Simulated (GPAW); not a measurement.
Consider YN (P6_3/mmc).

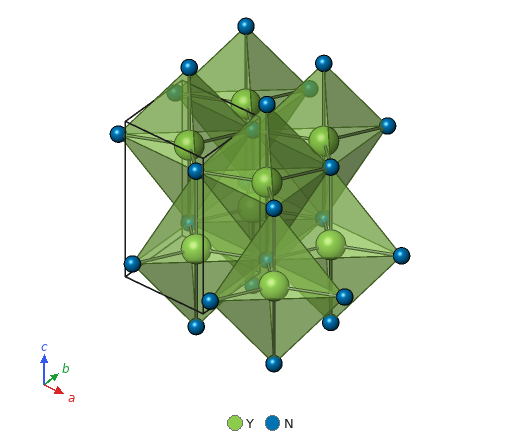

The structure (yttrium green, nitrogen blue). 2×2×1 cells are drawn. Some periodic images of atoms are drawn too.

```xyz
4
Lattice="4.0399 0.0000 0.0000 -2.0199 3.4986 0.0000 0.0000 0.0000 4.9298" Properties=species:S:1:pos:R:3 pbc="T T T"
Y     2.0199    1.1662    1.2325
Y     0.0000    2.3324    3.6974
N     2.0199    1.1662    3.6974
N     0.0000    2.3324    1.2325
```

Absorber: atom 1, with 3 N at 2.33 Å and 2 N at 2.46 Å (distorted trigonal bipyramidal, site symmetry -6m2). Method: GPAW, LDA, full core hole (charged cell), 12-atom cell with 6.4 Å between holes, 4×4×4 k points, dipole transitions, Gaussian full width 1.5 eV up to 4 eV, rising linearly to 3.5 eV at 25 eV.

Q: Where do the maxima of the Y L₃ edge fall?

Main maxima up to 30 eV above the zero (height): 1.6 eV (2.37), 4.0 eV (3.62), 11.6 eV (0.56) and 19.2 eV (0.52). At an L edge the dipole rule selects empty d (and weakly s) states on the absorber, and the strong line at the onset measures the empty part of its d band. 

The Y L₃ spectrum (energy from the lowest empty level; intensity scaled to a mean of 1 over the first 20 eV; polarised curves are means over the symmetry-equivalent atoms):

```
E (eV)  isotropic  ε ⊥ c  ε ∥ c
  -2.0       0.00   0.00   0.00
  -0.5       0.15   0.13   0.20
   1.0       1.90   1.84   2.02
   2.5       2.22   2.36   1.93
   4.0       3.62   3.55   3.76
   5.5       1.36   1.34   1.40
   7.0       0.49   0.45   0.57
   8.5       0.31   0.28   0.37
  10.0       0.42   0.46   0.33
  11.5       0.56   0.64   0.40
  13.0       0.51   0.55   0.43
  14.5       0.47   0.46   0.48
  16.0       0.41   0.38   0.48
  17.5       0.44   0.42   0.47
  19.0       0.51   0.49   0.56
  20.5       0.46   0.43   0.53
  22.0       0.35   0.32   0.40
  23.5       0.35   0.33   0.38
  25.0       0.43   0.44   0.42
  26.5       0.51   0.55   0.44
  28.0       0.58   0.63   0.49
  29.5       0.64   0.65   0.62
  31.0       0.66   0.63   0.71
```

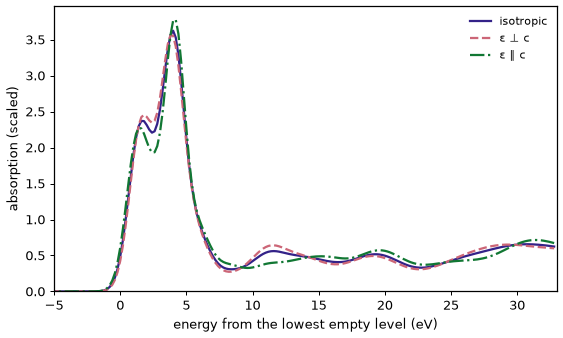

The Y L₃ edge.

Only the L₃ part is meant: spin–orbit coupling of the core level isn't computed and the L₂ copy isn't added. The holes are only 6.4 Å apart, so the shape is probably not converged with cell size; no larger cell was run here. The mesh is coarse (0.28 Å⁻¹ between points), so small maxima may be mesh ripples. The structure is a computed Materials Project entry and may be a hypothetical form.

What the underlying runs cost (GPAW, LDA, YN, cutoff 500 eV), all on 4 MPI ranks of Intel Xeon 6975P-C (Granite Rapids), shared host:

| run | atoms | k-mesh | spectrum's k-mesh | empty bands | core hole | wall time |
| --- | --- | --- | --- | --- | --- | --- |
| SCF | 4 | 7×7×5 | – | – | – | 22 s |
| core-level spectrum | 12 | 3×3×3 | 4×4×4 | 157 | FCH | 2.9 min |

[Banner, clock and machine lines of the logs are left out without a mark of their own.]

[Logs are printed without paths, hosts, clocks, repeated set-up lines and the standing remarks that a program may print on its own settings, such as how far it seeks lower states.]

[Hosts, paths, dates, database ids (printed as entryN), source tags and the programs' standing remarks are cut or masked in the printed files.]

[Lists of maxima count a maximum above −3 eV only where it reaches 4 % of the highest in the window and stands out from its surroundings by 2 % of it (1.5 % where it reaches 55 %); shoulders and weaker maxima are passed over, and of the rest the first, up to two pre-edge ones and the few strongest are named.]
